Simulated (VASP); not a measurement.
# How U changes ZnCu2SnS4, part 3 of 4

Aim: follow the moments and the gap of ZnCu2SnS4 as U grows. The start is a cell from a database of measured crystal structures.

VASP 6.6.1, plane waves and PAW; the level of theory is named at each step.

So far, gap on the k-mesh (eV): step 2 (series over U, start order fm, U 0) 0.620; step 3 (series over U, start order AFM, U 0) 0.621.

### Step 6. Series over U, start order fm, U 5

This step: r2SCAN, DFT+U (Cu d 5 eV), spin-polarised from a ferromagnetic start; plane waves and PAW (Sn, Zn, Cu, S) (VASP 6.6.1).

Input file INCAR:

```
SYSTEM = ZnCu2SnS4
PREC = Normal
ENCUT = 360
EDIFF = 1E-06
NELM = 150
ISMEAR = 0
SIGMA = 0.05
LREAL = .FALSE.
ALGO = Normal
METAGGA = R2SCAN
LASPH = .TRUE.
NBANDS = 40
ISPIN = 2
MAGMOM = 0 0 0.6 0.6 0 0 0 0
LDAU = .TRUE.
LDAUTYPE = 2
LDAUL = -1 -1 2 -1
LDAUU = 0 0 5 0
LDAUJ = 0 0 0 0
LDAUPRINT = 1
LMAXMIX = 4
LORBIT = 11
LWAVE = .FALSE.
LCHARG = .FALSE.
AMIX = 0.2
BMIX = 1E-04
AMIX_MAG = 0.8
BMIX_MAG = 1E-04
NEDOS = 1200
```

Input file POSCAR:

```
ZnCu2SnS4
1.0
   -2.7171000000      2.7171000000      5.4248000000
    2.7171000000     -2.7171000000      5.4248000000
    2.7171000000      2.7171000000     -5.4248000000
Sn Zn Cu S
1 1 2 4
Direct
    0.5000000000      0.5000000000      0.0000000000
    0.2500000000      0.7500000000      0.5000000000
    0.7500000000      0.2500000000      0.5000000000
    0.0000000000      0.0000000000      0.0000000000
    0.6279900000      0.6283900000      0.5128000000
    0.8848100000      0.3720100000      0.0004000000
    0.1155900000      0.1151900000      0.4872000000
    0.3716100000      0.8844100000      0.9996000000
```

Input file KPOINTS:

```
Automatic mesh
0
Gamma
5 5 5
0 0 0
```

The projector-augmented-wave data sets are Sn, Zn, Cu and S (PBE family, release 64).

The run is started by

```sh
$ mpirun -np 1 vasp_std
```

The program printed:

```text
[... set-up lines as in an earlier step ...]
 entering main loop
       N       E                     dE             d eps       ncg     rms          rms(c)
DAV:   1     0.412984758477E+03    0.41298E+03   -0.21748E+04  3360   0.136E+03
DAV:   2    -0.354418902059E+02   -0.44843E+03   -0.42473E+03  3552   0.350E+02
DAV:   3    -0.970181065897E+02   -0.61576E+02   -0.60310E+02  4264   0.150E+02
DAV:   4    -0.100552046056E+03   -0.35339E+01   -0.35189E+01  4536   0.367E+01
[...]
DAV:  16    -0.890790227979E+02   -0.15200E-04   -0.38029E-05  5352   0.847E-02    0.184E-02
DAV:  17    -0.890790196996E+02    0.30983E-05   -0.73641E-06  4200   0.628E-02    0.950E-03
DAV:  18    -0.890790197210E+02   -0.21454E-07   -0.28177E-06  3232   0.175E-02
   1 F= -.89079020E+02 E0= -.89079020E+02  d E =-.218399E-11  mag=     0.0000
```

The job ended after 2.8 min (1 MPI rank of Intel Xeon 6975P-C (Granite Rapids), shared host; peak memory 0.29 GiB).

OUTCAR, selected parts (step 6):

```text
  Total       -0.2515284     -0.2515284     -0.4168846      0.0000061      0.0000000      0.0000000
  in kB       -2.5156059     -2.5156059     -4.1693803      0.0000607      0.0000000      0.0000000
  external PRESSURE =      -3.0668640 kB  Pullay stress =       0.0000000 kB

 POSITION                                       TOTAL-FORCE (eV/Angst)
 -----------------------------------------------------------------------------------
      0.00000      0.00000      5.42480        -0.000000      0.000000     -0.000000
      2.71710      0.00000      2.71240        -0.000000      0.000000     -0.000000
      0.00000      2.71710      2.71240        -0.000000      0.000000     -0.000000
      0.00000      0.00000      0.00000        -0.000000      0.000000     -0.000000
      1.39442      1.39224      4.03377         0.035750      0.245109     -0.087756
     -1.39224      1.39442      6.81583        -0.245109      0.035750      0.087756
      1.32268      1.32486     -1.39103        -0.035750     -0.245109     -0.087756
      4.10934      1.32268      1.39103         0.245109     -0.035750      0.087756
 -----------------------------------------------------------------------------------
    total drift:                                0.003483      0.003484      0.001382

  FREE ENERGIE OF THE ION-ELECTRON SYSTEM (eV)
  ---------------------------------------------------
  free  energy   TOTEN  =       -89.0790197210 eV

  energy  without entropy=      -89.0790197210  energy(sigma->0) =      -89.07901972

[... 3 parts as in an earlier step ...]

[... 1 further part left out ...]
[key lines of the parts left out:]
E-fermi :   3.9788
```

The density of states has structure finer than the step of the table below, so its rows give means over 1 eV, whole bins alone (the curve runs from -12.0 to 8.32 eV). Peaks (eV: height): total -7.0: 33.5, -3.7: 25.3, -3.3: 15.8, -2.3: 21.4; Sn s -7.9: 4.16, -6.7: 0.529, 2.1: 1.39; Sn p -4.3: 0.844, 3.6: 0.759, 4.0: 1.56, 4.4: 0.817; Zn s -5.7: 0.871, 3.9: 0.514, 4.4: 0.394, 5.0: 0.426; Zn p -3.3: 0.354, -3.1: 0.445, 6.1: 0.329, 6.5: 0.348.

Means over bins of 0.081 eV. Density of states against energy, zero at the valence-band top; means over each step; 7 of 11 lines; values in states/eV/cell:

```csv
energy (eV),total,Sn s,Sn p,Zn s,Zn p,Zn d,Cu s
-9,0,0,0,0,0,0,0
-8,2.00,0.723,7.1e-4,0.0186,0.0109,0.336,0.00893
-7,9.94,0.133,0.0488,0.0102,0.00604,8.58,0.0263
-6,1.90,0.0112,0.108,0.256,0.00487,0.0845,0.0374
-5,4.31,0.00997,0.390,0.0672,0.0476,0.144,0.235
-4,9.81,0.00850,0.519,0.0318,0.0674,0.144,0.167
-3,6.17,0.0165,0.103,0.00393,0.160,0.316,0.0467
-2,11.3,0.0473,0.159,0.0293,0.0584,0.0574,0.0370
-1,7.06,0.0226,0.0977,0.0255,0.0663,0.0699,0.0304
0,1.53,0.00198,0.0137,0.00143,0.00990,0.0258,0.00107
1,0.0160,0.00258,0,5.8e-4,0,3.2e-5,1.0e-3
2,1.98,0.445,0.0119,0.0105,0.0109,0.0139,0.0140
3,1.27,0.00164,0.188,0.0412,0.0272,0.0133,0.0150
4,4.49,0.0227,0.724,0.255,0.0669,0.0316,0.124
5,3.06,0.0192,0.328,0.147,0.0565,0.0267,0.156
6,5.20,0.0144,0.290,0.0864,0.207,0.0514,0.441
7,1.98,0.00223,0.148,0.0112,0.0979,0.0213,0.0611
```

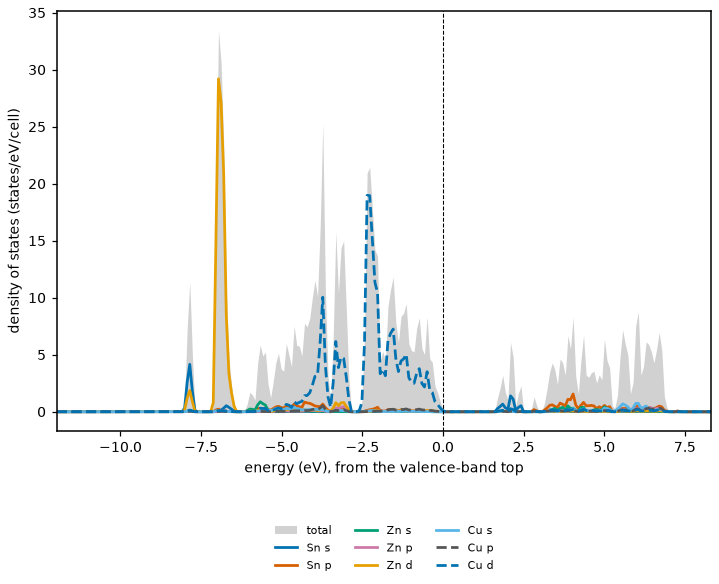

Density of states against energy.

Energy at zero smearing: -89.07902 eV.

### Step 7. Series over U, start order AFM, U 5

This step: r2SCAN, DFT+U (Cu d 5 eV), spin-polarised from an antiferromagnetic start; plane waves and PAW (Sn, Zn, Cu, S) (VASP 6.6.1).

INCAR, as its differences from that of step 6:

```diff
@@ -13,3 +13,3 @@
 ISPIN = 2
-MAGMOM = 0 0 0.6 0.6 0 0 0 0
+MAGMOM = 0 0 0.6 -0.6 0 0 0 0
 LDAU = .TRUE.
```

POSCAR is that of step 6.

KPOINTS is that of step 6.

The run is started by

```sh
$ mpirun -np 1 vasp_std
```

The program printed:

```text
[... set-up lines as in an earlier step ...]
 entering main loop
       N       E                     dE             d eps       ncg     rms          rms(c)
DAV:   1     0.412753388315E+03    0.41275E+03   -0.21969E+04  3360   0.137E+03
DAV:   2    -0.351689847715E+02   -0.44792E+03   -0.42445E+03  3560   0.350E+02
DAV:   3    -0.969658307459E+02   -0.61797E+02   -0.60536E+02  4264   0.151E+02
DAV:   4    -0.100549186145E+03   -0.35834E+01   -0.35684E+01  4568   0.367E+01
[...]
DAV:  15    -0.890790197554E+02   -0.11102E-04   -0.16068E-04  5024   0.151E-01    0.393E-02
DAV:  16    -0.890790218636E+02   -0.21081E-05   -0.12751E-05  4008   0.214E-02    0.418E-02
DAV:  17    -0.890790218191E+02    0.44442E-07   -0.34662E-07  2640   0.488E-03
   1 F= -.89079022E+02 E0= -.89079022E+02  d E =-.261550E-11  mag=    -0.0000
```

It took 2.7 min on 1 MPI rank; peak memory 0.3 GiB.

From OUTCAR (step 7):

```text
  Total       -0.3622973     -0.3622973     -0.5273620      0.0000060      0.0000000      0.0000000
  in kB       -3.6234368     -3.6234368     -5.2742958      0.0000599      0.0000000      0.0000000
  external PRESSURE =      -4.1737232 kB  Pullay stress =       0.0000000 kB

 POSITION                                       TOTAL-FORCE (eV/Angst)
 -----------------------------------------------------------------------------------
      0.00000      0.00000      5.42480        -0.000000     -0.000000      0.000000
      2.71710      0.00000      2.71240        -0.000000     -0.000000      0.000000
      0.00000      2.71710      2.71240        -0.000000     -0.000000      0.000000
      0.00000      0.00000      0.00000        -0.000000     -0.000000      0.000000
      1.39442      1.39224      4.03377         0.037253      0.248919     -0.088581
     -1.39224      1.39442      6.81583        -0.248919      0.037253      0.088581
      1.32268      1.32486     -1.39103        -0.037253     -0.248919     -0.088581
      4.10934      1.32268      1.39103         0.248919     -0.037253      0.088581
 -----------------------------------------------------------------------------------
    total drift:                                0.003481      0.003483      0.001380

  FREE ENERGIE OF THE ION-ELECTRON SYSTEM (eV)
  ---------------------------------------------------
  free  energy   TOTEN  =       -89.0790218191 eV

  energy  without entropy=      -89.0790218191  energy(sigma->0) =      -89.07902182

 magnetization (x)
# of ion       s       p       d       tot
------------------------------------------
    1       -0.000  -0.000  -0.000  -0.000
    2        0.000   0.000  -0.000   0.000
    3       -0.000   0.000  -0.000  -0.000
    4        0.000  -0.000   0.000   0.000
    5        0.000  -0.000   0.000  -0.000
    6        0.000  -0.000   0.000  -0.000
    7        0.000  -0.000   0.000  -0.000
    8        0.000  -0.000   0.000  -0.000
--------------------------------------------------
tot          0.000  -0.000  -0.000  -0.000

[... 2 parts as in an earlier step ...]

[... 1 further part left out ...]
[key lines of the parts left out:]
E-fermi :   3.9781
```

Energy at zero smearing: -89.07902 eV.

The run ends at a pressure of -0.42 GPa, with forces up to 0.27 eV/Å.

### Step 8. Series over U, start order fm, U 6

This step: r2SCAN, DFT+U (Cu d 6 eV), spin-polarised from a ferromagnetic start; plane waves and PAW (Sn, Zn, Cu, S) (VASP 6.6.1).

INCAR, as its differences from that of step 7:

```diff
@@ -13,8 +13,8 @@
 ISPIN = 2
-MAGMOM = 0 0 0.6 -0.6 0 0 0 0
+MAGMOM = 0 0 0.6 0.6 0 0 0 0
 LDAU = .TRUE.
-LDAUTYPE = 2
+LDAUTYPE = 4
 LDAUL = -1 -1 2 -1
-LDAUU = 0 0 5 0
-LDAUJ = 0 0 0 0
+LDAUU = 0 0 6 0
+LDAUJ = 0 0 0.5 0
 LDAUPRINT = 1
```

POSCAR is that of step 7.

KPOINTS is that of step 7.

The run is started by

```sh
$ mpirun -np 1 vasp_std
```

The program printed:

```text
[... set-up lines as in an earlier step ...]
 entering main loop
       N       E                     dE             d eps       ncg     rms          rms(c)
DAV:   1     0.413273196157E+03    0.41327E+03   -0.21783E+04  3360   0.136E+03
DAV:   2    -0.349032518143E+02   -0.44818E+03   -0.42443E+03  3568   0.350E+02
DAV:   3    -0.967966275630E+02   -0.61893E+02   -0.60653E+02  4264   0.151E+02
DAV:   4    -0.100304773919E+03   -0.35081E+01   -0.34940E+01  4472   0.365E+01
[...]
DAV:  15    -0.888352233706E+02   -0.10414E-04   -0.70842E-05  5520   0.130E-01    0.334E-02
DAV:  16    -0.888352477199E+02   -0.24349E-04   -0.23931E-05  4944   0.594E-02    0.142E-02
DAV:  17    -0.888352470020E+02    0.71787E-06   -0.43210E-06  3624   0.267E-02
   1 F= -.88835247E+02 E0= -.88835247E+02  d E =-.172205E-10  mag=     0.0000
```

The job ended after 2.8 min (1 MPI rank; peak memory 0.29 GiB).

OUTCAR, selected parts (step 8):

```text
  Total       -0.2586877     -0.2586877     -0.4290789      0.0000057      0.0000000      0.0000000
  in kB       -2.5872088     -2.5872088     -4.2913390      0.0000570      0.0000000      0.0000000
  external PRESSURE =      -3.1552522 kB  Pullay stress =       0.0000000 kB

 POSITION                                       TOTAL-FORCE (eV/Angst)
 -----------------------------------------------------------------------------------
      0.00000      0.00000      5.42480        -0.000000     -0.000000      0.000000
      2.71710      0.00000      2.71240        -0.000000     -0.000000      0.000000
      0.00000      2.71710      2.71240        -0.000000     -0.000000      0.000000
      0.00000      0.00000      0.00000        -0.000000     -0.000000      0.000000
      1.39442      1.39224      4.03377         0.031148      0.231040     -0.084038
     -1.39224      1.39442      6.81583        -0.231040      0.031148      0.084038
      1.32268      1.32486     -1.39103        -0.031148     -0.231040     -0.084038
      4.10934      1.32268      1.39103         0.231040     -0.031148      0.084038
 -----------------------------------------------------------------------------------
    total drift:                                0.003486      0.003488      0.001392

  FREE ENERGIE OF THE ION-ELECTRON SYSTEM (eV)
  ---------------------------------------------------
  free  energy   TOTEN  =       -88.8352470020 eV

  energy  without entropy=      -88.8352470020  energy(sigma->0) =      -88.83524700

 magnetization (x)
# of ion       s       p       d       tot
------------------------------------------
    1       -0.000  -0.000  -0.000  -0.000
    2       -0.000  -0.000  -0.000  -0.000
    3        0.000   0.000  -0.000  -0.000
    4        0.000   0.000  -0.000   0.000
    5        0.000  -0.000   0.000  -0.000
    6        0.000  -0.000   0.000  -0.000
    7        0.000  -0.000   0.000  -0.000
    8        0.000  -0.000   0.000  -0.000
--------------------------------------------------
tot          0.000  -0.000  -0.000  -0.000

[... 2 parts as in an earlier step ...]

[... 1 further part left out ...]
[key lines of the parts left out:]
E-fermi :   3.9178
```

Energy at zero smearing: -88.83525 eV.

The run ends at a pressure of -0.32 GPa, with forces up to 0.25 eV/Å.

### Step 9. Series over U, start order AFM, U 6

This step: r2SCAN, DFT+U (Cu d 6 eV), spin-polarised from an antiferromagnetic start; plane waves and PAW (Sn, Zn, Cu, S) (VASP 6.6.1).

INCAR, as its differences from that of step 8:

```diff
@@ -13,3 +13,3 @@
 ISPIN = 2
-MAGMOM = 0 0 0.6 0.6 0 0 0 0
+MAGMOM = 0 0 0.6 -0.6 0 0 0 0
 LDAU = .TRUE.
```

POSCAR is that of step 8.

KPOINTS is that of step 8.

The run is started by

```sh
$ mpirun -np 1 vasp_std
```

The program printed:

```text
[... set-up lines as in an earlier step ...]
 entering main loop
       N       E                     dE             d eps       ncg     rms          rms(c)
DAV:   1     0.413015895883E+03    0.41302E+03   -0.22004E+04  3360   0.137E+03
DAV:   2    -0.351365340323E+02   -0.44815E+03   -0.42416E+03  3592   0.350E+02
DAV:   3    -0.967897348551E+02   -0.61653E+02   -0.60430E+02  4248   0.151E+02
DAV:   4    -0.100304561398E+03   -0.35148E+01   -0.35011E+01  4536   0.365E+01
[...]
DAV:  15    -0.888352341217E+02   -0.91071E-05   -0.10492E-04  5360   0.984E-02    0.502E-02
DAV:  16    -0.888352492815E+02   -0.15160E-04   -0.30034E-05  5528   0.633E-02    0.223E-02
DAV:  17    -0.888352495403E+02   -0.25873E-06   -0.91271E-06  4880   0.469E-02
   1 F= -.88835250E+02 E0= -.88835250E+02  d E =-.169988E-10  mag=     0.0000
```

It took 2.8 min on 1 MPI rank; peak memory 0.29 GiB.

OUTCAR, selected parts (step 9):

```text
  Total       -0.2825917     -0.2825917     -0.4531452      0.0000057      0.0000000      0.0000000
  in kB       -2.8262791     -2.8262791     -4.5320321      0.0000572      0.0000000      0.0000000
  external PRESSURE =      -3.3948634 kB  Pullay stress =       0.0000000 kB

 POSITION                                       TOTAL-FORCE (eV/Angst)
 -----------------------------------------------------------------------------------
      0.00000      0.00000      5.42480         0.000000     -0.000000     -0.000000
      2.71710      0.00000      2.71240         0.000000     -0.000000     -0.000000
      0.00000      2.71710      2.71240         0.000000     -0.000000      0.000000
      0.00000      0.00000      0.00000         0.000000     -0.000000      0.000000
      1.39442      1.39224      4.03377         0.030818      0.230106     -0.084060
     -1.39224      1.39442      6.81583        -0.230106      0.030818      0.084060
      1.32268      1.32486     -1.39103        -0.030818     -0.230106     -0.084060
      4.10934      1.32268      1.39103         0.230106     -0.030818      0.084060
 -----------------------------------------------------------------------------------
    total drift:                                0.003485      0.003488      0.001393

  FREE ENERGIE OF THE ION-ELECTRON SYSTEM (eV)
  ---------------------------------------------------
  free  energy   TOTEN  =       -88.8352495403 eV

  energy  without entropy=      -88.8352495402  energy(sigma->0) =      -88.83524954

 magnetization (x)
# of ion       s       p       d       tot
------------------------------------------
    1        0.000   0.000   0.000   0.000
    2        0.000  -0.000   0.000  -0.000
    3       -0.000  -0.000  -0.000  -0.000
    4        0.000  -0.000   0.000   0.000
    5       -0.000  -0.000   0.000  -0.000
    6       -0.000  -0.000   0.000  -0.000
    7       -0.000  -0.000   0.000  -0.000
    8       -0.000  -0.000   0.000  -0.000
--------------------------------------------------
tot         -0.000  -0.000   0.000  -0.000

[... 2 parts as in an earlier step ...]

[... 1 further part left out ...]
[key lines of the parts left out:]
E-fermi :   3.9183
```

The density of states has structure finer than the step of the table below, so its rows give means over 1 eV, whole bins alone (the curve runs from -12.0 to 8.33 eV). Peaks (eV: height): total -7.0: 31.2, -3.7: 23.5, -3.1: 15.1, -2.4: 20.6; Sn s -7.8: 3.98, -6.7: 0.518, 2.2: 1.46, 2.4: 0.691; Sn p -4.2: 0.81, 3.7: 0.902, 4.0: 1.53, 4.4: 0.790; Zn s -5.6: 0.807, 3.7: 0.491, 4.0: 0.409, 4.4: 0.475; Zn p -3.1: 0.442, 6.1: 0.359, 6.5: 0.356, 6.7: 0.331.

Means over bins of 0.081 eV. The density of states by energy, zero at the valence-band top; means over each step; 7 of 11 lines; values in states/eV/cell:

```csv
energy (eV),total,Sn s,Sn p,Zn s,Zn p,Zn d,Cu s
-9,0,0,0,0,0,0,0
-8,2.00,0.726,6.8e-4,0.0187,0.0110,0.337,0.00894
-7,9.89,0.127,0.0485,0.00994,0.00603,8.54,0.0254
-6,1.79,0.0166,0.0971,0.236,0.00402,0.130,0.0299
-5,4.30,0.0103,0.384,0.0853,0.0466,0.139,0.227
-4,10.0,0.00834,0.520,0.0330,0.0648,0.146,0.175
-3,6.49,0.0189,0.106,0.00478,0.155,0.308,0.0490
-2,11.2,0.0464,0.176,0.0314,0.0662,0.0668,0.0411
-1,6.83,0.0213,0.0956,0.0241,0.0678,0.0728,0.0302
0,1.50,0.00189,0.0135,0.00137,0.00999,0.0264,0.00103
1,0.0160,0.00261,0,5.5e-4,0,4.9e-5,9.9e-4
2,1.95,0.439,0.0119,0.0102,0.0106,0.0137,0.0138
3,1.16,0.00846,0.168,0.0311,0.0246,0.0125,0.0119
4,4.50,0.0224,0.723,0.263,0.0674,0.0317,0.120
5,2.98,0.0183,0.343,0.145,0.0526,0.0253,0.137
6,5.19,0.0152,0.285,0.0899,0.201,0.0517,0.453
7,2.22,0.00264,0.161,0.0128,0.113,0.0238,0.0707
```

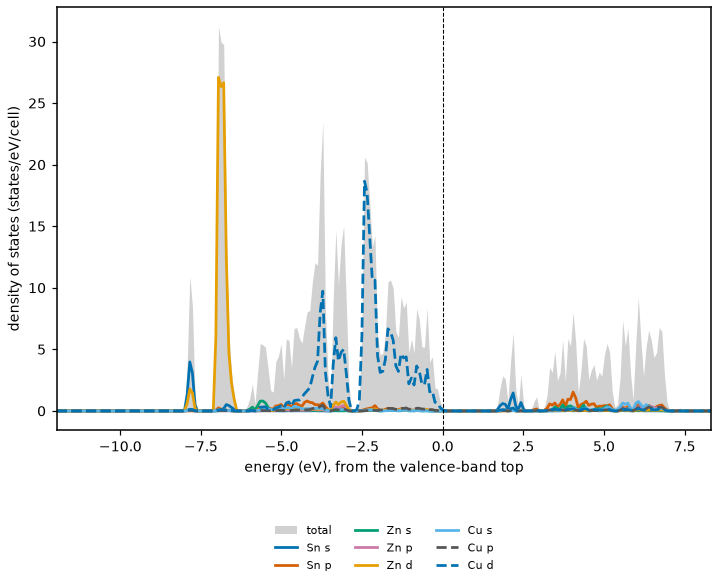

Density of states, plotted against energy.

Energy at zero smearing: -88.83525 eV.

(Continued in part 4 of 4.)

[Lines on the potential files, build, host, timing and source positions are cut from VASP's logs without a mark.]

[Logs are printed without paths, hosts, clocks, repeated set-up lines and the standing remarks that a program may print on its own settings, such as how far it seeks lower states.]

[Hosts, paths, dates, database ids (printed as entryN), source tags and the programs' standing remarks are cut or masked in the printed files.]

[Runs that stopped without an error message from VASP are left out.]

[In band tables of VASP the shares of atoms and orbitals are scaled to a sum of 1 inside the atoms' spheres.]
